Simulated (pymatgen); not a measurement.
# One pattern, four candidates

The powder pattern below belongs to one of these crystals of the face-centred cubic type: Ni (a = 3.52 Å), Al (a = 4.05 Å), Pb (a = 4.95 Å) or Rh (a = 3.80 Å). It was simulated for Cu Kα radiation (1.5418 Å). Which one?

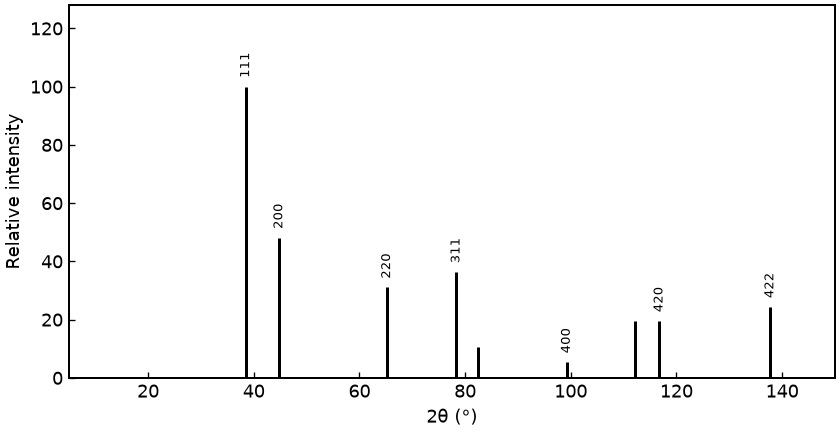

**Answer.** (311) stands at 2θ = 78.30°, so d = 1.5418 / (2 sin 39.150°) = 1.221 Å and a = d√11 = 4.05 Å. That is Al.

Cost of the run (pymatgen, X-ray powder pattern, Al): 3.1 s of wall time on 1 thread of Arm Neoverse N1, shared host.
